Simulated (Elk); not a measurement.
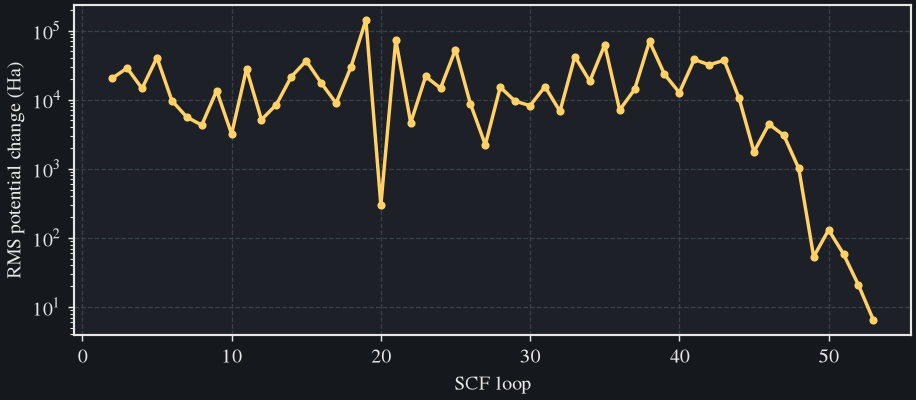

The plot shows the SCF loops of a calculation: RMS potential change. The target for the potential change is 0.6 Ha, and the program also tests an averaged energy change.

Program: Elk.

```
tasks
  0
  21
  10

xctype
  100 208 12

rgkmax
  8.0

gmaxvr
  16.0

lmaxapw
  10

lmaxo
  7

lmaxi
  3

nrmtscf
  2.0

nempty
  8

epspot
  0.6

epsengy
  1e-07

maxscl
  80

hmaxvr
  6.0

lradstp
  4

swidth
  0.0005

mixtype
  1

beta0
  0.15

tforce
  .false.

sppath
  './'

avec
  7.20847159308 -4.24891880012 0.00000000000
  7.20847159308 4.24891880012 0.00000000000
  -6.87516069785 0.00000000000 7.43429830073

atoms
  2
  'Au.in'
  1
  0.896884000000 0.896884000000 0.996126000000   0.000 0.000 0.000
  'Cl.in'
  1
  0.293116000000 0.293116000000 0.943874000000   0.000 0.000 0.000

ngridk
  7 7 6

wplot
  120 100 1
  -0.55 0.3

plot1d
  9 30
  0.0000000000 0.0000000000 0.0000000000
  -0.4111422951 0.4111422951 0.0000000000
  -0.5888577049 -0.4111422951 -0.0000000000
  -0.5000000000 -0.5000000000 -0.0000000000
  0.0000000000 0.0000000000 0.0000000000
  -0.5000000000 -0.5000000000 0.5000000000
  -0.7446286890 -0.2553713110 0.5000000000
  -0.2553713110 0.2553713110 0.5000000000
  0.0000000000 0.0000000000 0.5000000000
```

Command:
```bash
OMP_NUM_THREADS=1 elk
```

Was self-consistency reached?

Answer. It was still iterating, at step 53, when the time limit ended it. The potential change spikes early on, up to about 1.4 × 10⁵ at step 19. It is still falling at the last step (down to 6).

The Elk run behind this (2 atoms in its input) was stopped at its time limit after 40 min of wall time on one thread of Arm Neoverse V2. The host was shared with other jobs, which can slow a run.
